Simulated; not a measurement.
# MgSc2S4 (Fd-3m): Rb_Mg, q = −1

One charge state (−1) of a substitutional impurity in MgSc2S4 (Fd-3m), run in a cell of 56 host atoms with 1 Mg taken out and 1 Rb put in.

Main program and level: unnamed code; plane-wave PAW DFT, PBEsol; relaxation and single points of a defect supercell at fixed charge in a uniform background.

### 1. The structure

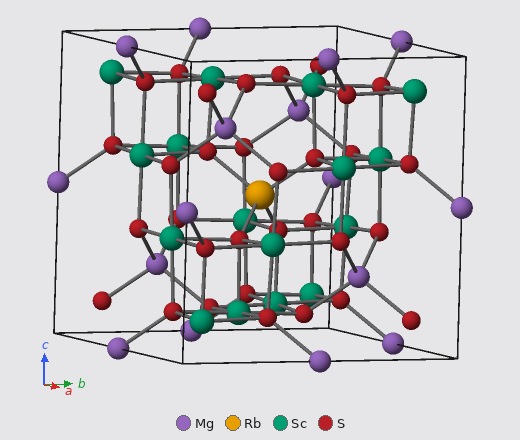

Start, viewed slightly off an axis; magnesium purple, rubidium orange, scandium teal, sulfur red. Some periodic images of atoms are drawn too.

The cell holds 56 atoms: 7 Mg, 1 Rb, 16 Sc and 32 S. Its edges and angles: a = 10.581 Å, b = 10.581 Å, c = 10.581 Å, α = 90.0°, β = 90.0°, γ = 90.0°. It derives from MgSc2S4 (space group Fd-3m). Nearest the centre at fractional (0.250, 0.750, 0.750): Rb6 at 0.00 Å, S26 at 2.44 Å, S42 at 2.44 Å, S38 at 2.44 Å, S54 at 2.44 Å, Sc24 at 4.39 Å, Sc13 at 4.39 Å, Sc12 at 4.39 Å. The cell carries charge −1.

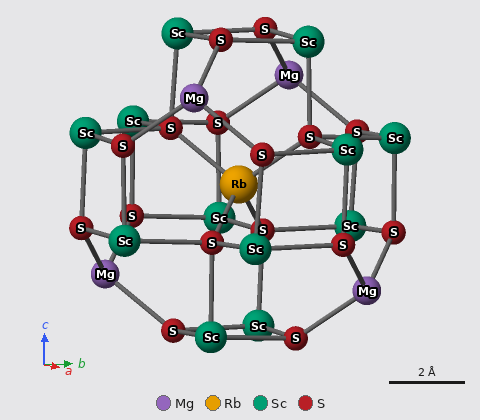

The atoms within 5 Å of the centre.

Screening for the image-charge correction: ε∞ = 6.61, ε0 = 15.67, from a response run on this crystal (DFPT, PBEsol) at that run's own cell.

The cell's shortest repeat is 10.6 Å.

### 2. Relaxation, PBEsol

Each atom starts 0.05 Å or so off its site in a random direction: a symmetric start keeps its symmetry, and would miss off-centre moves and Jahn–Teller distortions. Forces are taken at the zone centre alone. The cell holds 1 electron more than the neutral one, with a uniform background that keeps it neutral on the whole.

qm1.relax_smeared/input.yaml reads:

```yaml
crystal:
  lattice:
    - [10.58071308, 0.0, 0.0]
    - [0.0, 10.58071308, 0.0]
    - [0.0, 0.0, 10.58071308]
  atoms:
    - { symbol: Mg, position: [0.0, 0.0, 0.0] }
    - { symbol: Mg, position: [0.0, 0.5, 0.5] }
    - { symbol: Mg, position: [0.5, 0.0, 0.5] }
    - { symbol: Mg, position: [0.5, 0.5, 0.0] }
    - { symbol: Mg, position: [0.25, 0.25, 0.25] }
    - { symbol: Rb, position: [0.25, 0.75, 0.75] }
    - { symbol: Mg, position: [0.75, 0.25, 0.75] }
    - { symbol: Mg, position: [0.75, 0.75, 0.25] }
    - { symbol: Sc, position: [0.125, 0.125, 0.625] }
    - { symbol: Sc, position: [0.125, 0.625, 0.125] }
    - { symbol: Sc, position: [0.625, 0.125, 0.125] }
    - { symbol: Sc, position: [0.625, 0.625, 0.625] }
    - { symbol: Sc, position: [0.375, 0.375, 0.625] }
    - { symbol: Sc, position: [0.375, 0.875, 0.125] }
    - { symbol: Sc, position: [0.875, 0.375, 0.125] }
    - { symbol: Sc, position: [0.875, 0.875, 0.625] }
    - { symbol: Sc, position: [0.375, 0.125, 0.875] }
    - { symbol: Sc, position: [0.375, 0.625, 0.375] }
    - { symbol: Sc, position: [0.875, 0.125, 0.375] }
    - { symbol: Sc, position: [0.875, 0.625, 0.875] }
    - { symbol: Sc, position: [0.125, 0.375, 0.875] }
    - { symbol: Sc, position: [0.125, 0.875, 0.375] }
    - { symbol: Sc, position: [0.625, 0.375, 0.375] }
    - { symbol: Sc, position: [0.625, 0.875, 0.875] }
    - { symbol: S, position: [0.38308278, 0.11691722, 0.11691722] }
    - { symbol: S, position: [0.38308278, 0.61691722, 0.61691722] }
    - { symbol: S, position: [0.88308278, 0.11691722, 0.61691722] }
    - { symbol: S, position: [0.88308278, 0.61691722, 0.11691722] }
    - { symbol: S, position: [0.36691722, 0.36691722, 0.86691722] }
    - { symbol: S, position: [0.36691722, 0.86691722, 0.36691722] }
    - { symbol: S, position: [0.86691722, 0.36691722, 0.36691722] }
    - { symbol: S, position: [0.86691722, 0.86691722, 0.86691722] }
    - { symbol: S, position: [0.36691722, 0.13308278, 0.63308278] }
    - { symbol: S, position: [0.36691722, 0.63308278, 0.13308278] }
    - { symbol: S, position: [0.86691722, 0.13308278, 0.13308278] }
    - { symbol: S, position: [0.86691722, 0.63308278, 0.63308278] }
    - { symbol: S, position: [0.11691722, 0.11691722, 0.38308278] }
    - { symbol: S, position: [0.11691722, 0.61691722, 0.88308278] }
    - { symbol: S, position: [0.61691722, 0.11691722, 0.88308278] }
    - { symbol: S, position: [0.61691722, 0.61691722, 0.38308278] }
    - { symbol: S, position: [0.38308278, 0.38308278, 0.38308278] }
    - { symbol: S, position: [0.38308278, 0.88308278, 0.88308278] }
    - { symbol: S, position: [0.88308278, 0.38308278, 0.88308278] }
    - { symbol: S, position: [0.88308278, 0.88308278, 0.38308278] }
    - { symbol: S, position: [0.13308278, 0.36691722, 0.63308278] }
    - { symbol: S, position: [0.13308278, 0.86691722, 0.13308278] }
    - { symbol: S, position: [0.63308278, 0.36691722, 0.13308278] }
    - { symbol: S, position: [0.63308278, 0.86691722, 0.63308278] }
    - { symbol: S, position: [0.13308278, 0.13308278, 0.86691722] }
    - { symbol: S, position: [0.13308278, 0.63308278, 0.36691722] }
    - { symbol: S, position: [0.63308278, 0.13308278, 0.36691722] }
    - { symbol: S, position: [0.63308278, 0.63308278, 0.86691722] }
    - { symbol: S, position: [0.11691722, 0.38308278, 0.11691722] }
    - { symbol: S, position: [0.11691722, 0.88308278, 0.61691722] }
    - { symbol: S, position: [0.61691722, 0.38308278, 0.61691722] }
    - { symbol: S, position: [0.61691722, 0.88308278, 0.11691722] }
  host:
    repeats: [1, 1, 1]
    atoms:
      - { symbol: Mg, position: [0.0, 0.0, 0.0] }
      - { symbol: Mg, position: [0.0, 0.5, 0.5] }
      # ... 54 more atoms of the perfect host
total_charge: -1
basis:
  ecutwfc: 420
  xc_grid: 2
hamiltonian:
  xc: pbesol
kpoints:
  mp_grid: { grid: [1, 1, 1] }
scf:
  occupations: { method: fermi_dirac, width: 0.01 }
  max_iter: 60
output:
  forces: true
  charged_corrections:
    epsilon: 6.61
    static_epsilon: 15.67
    defect_position: [0.25, 0.75, 0.75]
relax:
  f_tol: 0.01
  max_steps: 80
  random_displacement: { amplitude: 0.05, seed: 7691 }
checkpoint:
  write: "../qm1.relax_smeared.run"
  compress: false
  write_wavefunctions: true
  write_every: 100000
```

On the command line:

```console
$ dft run input.yaml --threads 4 --pin off --max-ram 7536MiB --backend cpu --events-out ev --progress --plain --runs-dir out
```

Numbers of over 12 decimals in the logs are rounded to 6 here.

Output:

```text
[... repeated set-up lines and file paths are left out, and long positions are rounded to six places ...]
Engine: dft, x86_64-unknown-linux-gnu
Pseudopotentials: kind: paw
Pseudopotential: Mg, paw, valence charge 10, recommended cutoff 420 eV (normal), Mg.paw
Pseudopotential: Rb, paw, valence charge 9, recommended cutoff 420 eV (normal), Rb.paw
Pseudopotential: Sc, paw, valence charge 11, recommended cutoff 420 eV (normal), Sc.paw
Pseudopotential: S, paw, valence charge 6, recommended cutoff 420 eV (normal), S.paw
Functional definition: PBEsol
  exchange = pbesol_x
  correlation = pbesol_c
Crystal: 56 atoms, lattice volume = 1184.527 Å³
Basis set: ecut = 420 eV, 23031 PW (Γ), exchange–correlation on 144×144×144 points (8 copies of the dense FFT grid, shifted against one another)
Bands: 280, of which v1, the nominal top of the filled ones, is band 224 counted from 1 (223 counted from 0)
Symmetry: 1 space group operations
k-points: 1
Non-local potential: Mg, projectors of the file, l = 0: 3, l = 1: 2, l = 2: 1
Non-local potential: Rb, projectors of the file, l = 0: 3, l = 1: 2, l = 2: 2
Non-local potential: Sc, projectors of the file, l = 0: 3, l = 1: 2, l = 2: 3, l = 3: 1
Non-local potential: S, projectors of the file, l = 0: 2, l = 1: 2, l = 2: 2
PAW form: soft (Blöchl's): semilocal exchange-correlation on the pseudo side does not see the compensation charge
PAW frozen core: Mg, regenerated for the run's functional, and the local potential with it (the file was generated under x = pbe(κ = 0.804, μ = 0.219515), c = pbe(β = 0.066725))
PAW frozen core: Rb, regenerated for the run's functional, and the local potential with it (the file was generated under x = pbe(κ = 0.804, μ = 0.219515), c = pbe(β = 0.066725))
PAW frozen core: Sc, regenerated for the run's functional, and the local potential with it (the file was generated under x = pbe(κ = 0.804, μ = 0.219515), c = pbe(β = 0.066725))
PAW frozen core: S, regenerated for the run's functional, and the local potential with it (the file was generated under x = pbe(κ = 0.804, μ = 0.219515), c = pbe(β = 0.066725))
PAW one-centre angular grid: Mg, 110 points (default); XC on 64 Gauss nodes
PAW one-centre angular grid: Rb, 110 points (default); XC on 64 Gauss nodes
PAW one-centre angular grid: Sc, 590 points (default); XC on 64 Gauss nodes
PAW one-centre angular grid: S, 110 points (default); XC on 64 Gauss nodes
Initial density: superposition of atomic densities (neutral atoms scaled as one to the charged cell's electrons: chi_scale 0, normalization atom), corrected by the library's trained network
Initial wavefunctions: pseudopotential atomic-orbital guess
Functional: x = pbesol(κ = 0.804, μ = 0.123457), c = pbesol(β = 0.046)
SCF iter   1: F=—  HF=-78789.017723 eV  |F-HF|=—  |Δ(HF+E_count)|=         —  Δρ=5.84e-3  dr2=4.19e-1  ethr=1.77e-3  ⟨swp⟩=6.0  Hψ=1141  notcnv=0  defer=8
preconditioner: auto → Resta (q_TF=auto, 2.320 Å⁻¹)  ε∞=6.2  [insulator: Δε(μ)=1.551 eV  Ē_g=7.660 eV  σ=0.010 eV  W_gap=1.00  n_scr=250 (ndim 8)  ℏωp=17.5 eV  f_vac=0.022  D(μ)=0.00/eV (n_scr^D=0)  ε∞_Penn≈6.2]
SCF iter   2: F=—  HF=-78788.889230 eV  |F-HF|=—  |Δ(HF+E_count)|=   1.28e-1  Δρ=2.64e-3  dr2=1.04e-1  ethr=9.35e-5  ⟨swp⟩=3.0  Hψ=553  notcnv=0  defer=47
SCF iter   3: F=—  HF=-78788.860305 eV  |F-HF|=—  |Δ(HF+E_count)|=   2.89e-2  Δρ=6.90e-4  dr2=9.01e-3  ethr=2.32e-5  ⟨swp⟩=2.0  Hψ=373  notcnv=0  defer=47
SCF iter   4: F=—  HF=-78788.859371 eV  |F-HF|=—  |Δ(HF+E_count)|=   9.34e-4  Δρ=2.73e-4  dr2=1.18e-3  ethr=2.01e-6  ⟨swp⟩=2.0  Hψ=418  notcnv=0  defer=47
SCF iter   5: F=—  HF=-78788.860400 eV  |F-HF|=—  |Δ(HF+E_count)|=   1.03e-3  Δρ=7.13e-5  dr2=1.08e-4  ethr=2.64e-7  ⟨swp⟩=2.0  Hψ=414  notcnv=0  defer=47
SCF iter   6: F=—  HF=-78788.860462 eV  |F-HF|=—  |Δ(HF+E_count)|=   6.24e-5  Δρ=3.08e-5  dr2=1.96e-5  ethr=2.40e-8  ⟨swp⟩=2.0  Hψ=399  notcnv=0  defer=47
SCF iter   7: F=—  HF=-78788.860471 eV  |F-HF|=—  |Δ(HF+E_count)|=   8.94e-6  Δρ=1.23e-5  dr2=3.00e-6  ethr=4.37e-9  ⟨swp⟩=2.0  Hψ=450  notcnv=0  defer=47
SCF iter   8: F=-78788.860473 eV  HF=-78788.860473 eV  |F-HF|=3.73e-7  |Δ(HF+E_count)|=   1.53e-6  Δρ=3.57e-6  dr2=2.39e-7  ethr=5.58e-10  ⟨swp⟩=4.0  Hψ=781  notcnv=0
SCF 1 converged in 8 iterations: F = -78788.860473 eV  dr2 = 2.39e-7
  greatest PAW one-centre occupation: 1.000 electrons in one spin orbital (limit 2), on the Mg atom at site 2 (counted from 0), in its partial waves of l = 0
relax step   1: F+E_penalty+E_count = -78788.86047333 eV  Δ(F+E_penalty+E_count) = +0.000e0 eV  max|allowed force component| = 3.099e0 eV/Å  Δτ_max = 0.0000 Å  (8 SCF iters, dr2 threshold 2.50e-6 eV, accepted)
[... the SCF cycles and remarks between the steps are left out from here to the last step ...]
relax step   2: F+E_penalty+E_count = -78791.36141258 eV  Δ(F+E_penalty+E_count) = -2.501e0 eV  max|allowed force component| = 1.074e0 eV/Å  Δτ_max = 0.1949 Å  (5 SCF iters, dr2 threshold 1.00e-4 eV, accepted)
relax step   3: F+E_penalty+E_count = -78792.11232140 eV  Δ(F+E_penalty+E_count) = -7.509e-1 eV  max|allowed force component| = 1.282e-1 eV/Å  Δτ_max = 0.1891 Å  (6 SCF iters, dr2 threshold 7.22e-5 eV, accepted)
relax step   4: F+E_penalty+E_count = -78792.13581400 eV  Δ(F+E_penalty+E_count) = -2.349e-2 eV  max|allowed force component| = 5.556e-2 eV/Å  Δτ_max = 0.0366 Å  (6 SCF iters, dr2 threshold 1.03e-6 eV, accepted)
relax step   5: F+E_penalty+E_count = -78792.14187665 eV  Δ(F+E_penalty+E_count) = -6.063e-3 eV  max|allowed force component| = 3.295e-3 eV/Å  Δτ_max = 0.0152 Å  (6 SCF iters, dr2 threshold 1.93e-7 eV, accepted)
iter 1 solved again at ethr=3.11e-11 eV; its pass at ethr=3.10e-3 eV (dr2=1.39e-7 eV) is discarded
SCF iter   1: F=—  HF=-78792.141774 eV  |F-HF|=—  |Δ(HF+E_count)|=         —  Δρ=3.21e-6  dr2=1.42e-7  ethr=3.11e-11  ⟨swp⟩=3.0  Hψ=995  notcnv=0  defer=47
SCF iter   2: F=—  HF=-78792.141877 eV  |F-HF|=—  |Δ(HF+E_count)|=   1.02e-4  Δρ=1.65e-6  dr2=5.85e-8  ethr=2.23e-11  ⟨swp⟩=3.0  Hψ=960  notcnv=0
SCF iter   3: F=-78792.141877 eV  HF=-78792.141877 eV  |F-HF|=1.72e-8  |Δ(HF+E_count)|=   2.28e-8  Δρ=9.87e-7  dr2=2.54e-8  ethr=1.31e-11  ⟨swp⟩=2.0  Hψ=792  notcnv=0
SCF 6 converged in 3 iterations: F = -78792.141877 eV  dr2 = 2.54e-8
relax step   6: F+E_penalty+E_count = -78792.14187668 eV  Δ(F+E_penalty+E_count) = -2.883e-8 eV  max|allowed force component| = 3.293e-3 eV/Å  Δτ_max = 0.0000 Å  (3 SCF iters, accepted)
NSCF: frozen V_eff on 1 k-points
the band table was solved once a step of the walk had ended and its energy, with any forces and stress, was formed, with the checks that follow a solve (1068 applications of the Hamiltonian). They found nothing against the state; [...]
SCF converged after 3 iterations
Free energy (F): -78792.141877 eV
Harris-Foulkes:  -78792.141877 eV  (|F-HF|=1.72e-8)
Internal energy: -78792.141877 eV  (E = F + TS)
E sigma→0 (E₀):  -78792.141877 eV
Fermi energy:    6.864119 eV
--- Per-component energies (eV) ---
  E_band       = -5463.659778
  E_kinetic    = 8398.882214
  E_local      = -32537.271267  (includes V_loc(G=0)·N_el)
  E_nonlocal   = 3059.325726
  E_hartree    = 11577.744532
  E_xc         = -5117.415861
  E_vxc        = -5325.340004  (∫ρ·V_xc dr)
  E_paw        = -38130.441475  (= ΣΔE_a)
  E_vpaw       = -2214.745979  (= ΣTr[D̂ρ^β])
  E_aug_tail   = 0.000180  (compensation charges beyond the density's cutoff)
  E_ewald      = -26047.548410
  E_core_change = 4.582485  (= ΣΔE_core)
  E_smearing   = -0.000000  (= −TS)
  E_closure    = 0.000000  (closes the sum)
  E_deformation_potential = -13.701959  (in the stress; not in F)
  Σ components = -78792.141877   (vs F -78792.141877, Δ=0.00e0)
--- Forces (eV/Å), atoms counted from 1 ---
  atom   1  Mg     0.00249988    -0.00241701    -0.00158909
  atom   2  Mg     0.00237905     0.00275174     0.00236841
  [... 3 atoms left out ...]
  atom   6  Rb     0.00109569    -0.00000320     0.00119023
  [... 5 atoms left out ...]
  atom  12  Sc    -0.00217582     0.00217016     0.00202031
  atom  13  Sc    -0.00214646     0.00025905     0.00214697
  atom  14  Sc    -0.00193000    -0.00198746    -0.00122301
  [... 3 atoms left out ...]
  atom  18  Sc    -0.00118425     0.00224894     0.00081846
  [... 2 atoms left out ...]
  atom  21  Sc     0.00052461     0.00073190    -0.00154435
  [... 4 atoms left out ...]
  atom  26  S      0.00207879    -0.00171726    -0.00300994
  [... 11 atoms left out ...]
  atom  38  S     -0.00186016    -0.00253253     0.00191857
  [... 3 atoms left out ...]
  atom  42  S      0.00329275     0.00277529     0.00152407
  [... 11 atoms left out ...]
  atom  54  S     -0.00190901     0.00130469    -0.00204279
  [... 2 atoms left out ...]
  max |Σ_I F_I| component: 4.17e-5 eV/Å
--- Charged-cell corrections in eV (Makov–Payne, q = -1.000 e, ε = 15.670) ---
  F (periodic)     = -78792.141877  (uncorrected; the corrections below are reported, never added to it)
  E_corr1          = +0.123209  (monopole, q²α_M/2εL)
  F Makov-Payne    = -78792.018668  (F + E_corr1; no measured alignment; for a localised charge, not one spread in a band: unchecked)
  no potential alignment in this run, which stands beside a crystal: run the host's input off dft write-host-input, and read the two finished runs by dft place-levels (neither reads a slab, a wire or a sheet, whose cell leaves a vacuum)
--- Band table (eV) ---
  k-point 0: bands = ["-68.3696", "-68.3692", "-68.3692", "-68.3690", [... 272 left out ...] "9.8364", "9.9001", "9.9407", "9.9411"]
--- Relaxed structure (6 steps of the walk, 6 accepted, 0 SCFs on fresh bases) ---
  F+E_penalty+E_count = -78792.14187668 eV   max|allowed force component| = 3.293e-3 eV/Å
  atoms:
    - { symbol: Mg, position: [0.000254, -0.000319, -0.000232] }
    - { symbol: Mg, position: [0.000242, 0.499839, 0.499992] }
    [... 3 atoms left out ...]
    - { symbol: Rb, position: [0.250008, 0.749587, 0.749382] }
    [... 5 atoms left out ...]
    - { symbol: Sc, position: [0.631513, 0.620716, 0.620915] }
    - { symbol: Sc, position: [0.379277, 0.368599, 0.620998] }
    - { symbol: Sc, position: [0.379063, 0.878694, 0.131050] }
    [... 3 atoms left out ...]
    - { symbol: Sc, position: [0.379113, 0.620823, 0.368939] }
    [... 2 atoms left out ...]
    - { symbol: Sc, position: [0.121409, 0.368899, 0.878888] }
    [... 4 atoms left out ...]
    - { symbol: S, position: [0.403195, 0.596895, 0.597237] }
    [... 11 atoms left out ...]
    - { symbol: S, position: [0.097508, 0.597256, 0.902804] }
    [... 3 atoms left out ...]
    - { symbol: S, position: [0.402567, 0.902259, 0.902618] }
    [... 11 atoms left out ...]
    - { symbol: S, position: [0.097337, 0.902822, 0.597248] }
    [... 2 atoms left out ...]
```

Wall time 16 s (4 threads of Intel Xeon 6975P-C (Granite Rapids), shared host); peak memory 1.4 GiB; 59 s of CPU time.

The steps of the relaxation:

```csv
step,energy less that of the first step (eV),largest force component (eV/Å)
1,0.0000,3.0991
2,-2.5009,1.0745
3,-3.2518,0.1282
4,-3.2753,0.0556
5,-3.2814,0.0033
6,-3.2814,0.0033
```

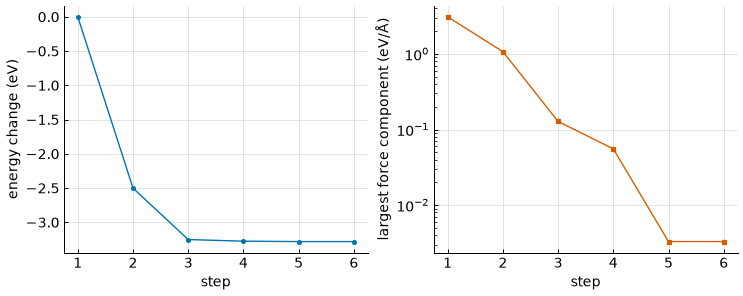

Energy and largest force along the relaxation.

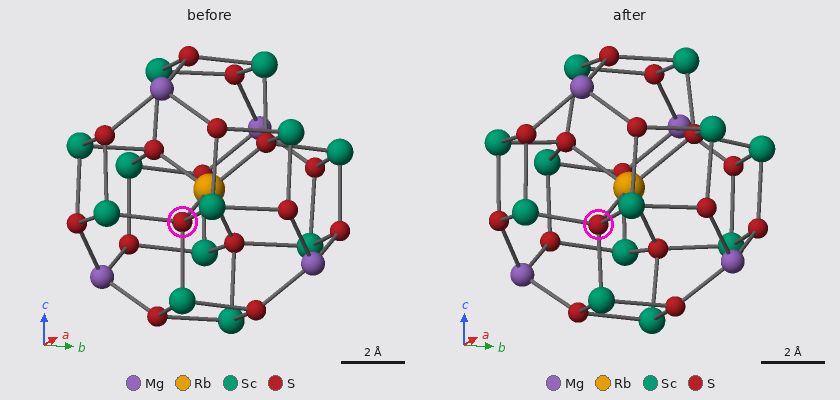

Before and after: the atoms that start within 5 Å of the centre. S26, which moves most, is ringed if it is among them.

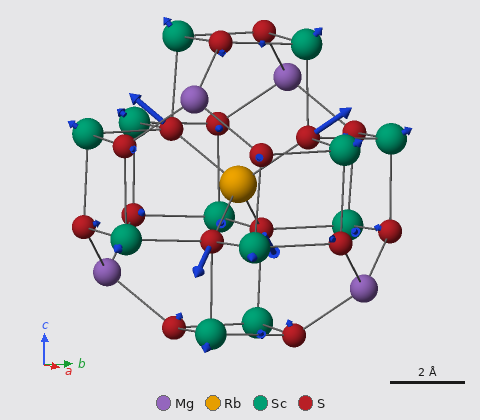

Displacements in the relaxation from the typed sites near the centre, exaggerated, the mean shift taken out; the longest in the cell stands for 0.36 Å.

The atoms that moved most (Å, from the sites as typed, ahead of the random displacement, the mean shift of all atoms taken out):

```csv
atom,dx,dy,dz,length
S26,0.211,-0.209,-0.207,0.363
S54,-0.209,0.211,-0.207,0.362
S38,-0.207,-0.206,0.209,0.359
S42,0.204,0.205,0.208,0.356
Sc12,0.067,-0.043,-0.042,0.090
Sc9,-0.043,0.067,-0.041,0.090
Sc13,0.044,-0.065,-0.042,0.089
Sc10,-0.041,-0.040,0.066,0.087
```

The largest force component ends at 0.0033 eV/Å, within the tolerance of 0.01 eV/Å. The energy fell by 3.28 eV, counted from the randomly displaced start.

Neighbours of Rb6 at the end:

```csv
atom,distance (Å)
S26,2.798
S54,2.798
S38,2.799
S42,2.801
S50,4.350
S45,4.351
S36,4.352
S30,4.353
S33,4.358
S48,4.358
S29,4.360
S52,4.361
S32,4.361
S49,4.363
S34,4.365
S46,4.365
```

(Part 1 of 2 ends here.)

[Logs are printed without paths, hosts, clocks, repeated set-up lines and the standing remarks that a program may print on its own settings, such as how far it seeks lower states.]

[Hosts, paths, dates, database ids (printed as entryN), source tags and the programs' standing remarks are cut or masked in the printed files.]

[A defect's name tells the site on which it was built; relaxed atoms can leave that site.]

[For some hosts the program warned that the k-mesh of the response run may be too coarse for force constants and the static dielectric constant; such warnings are not shown here.]
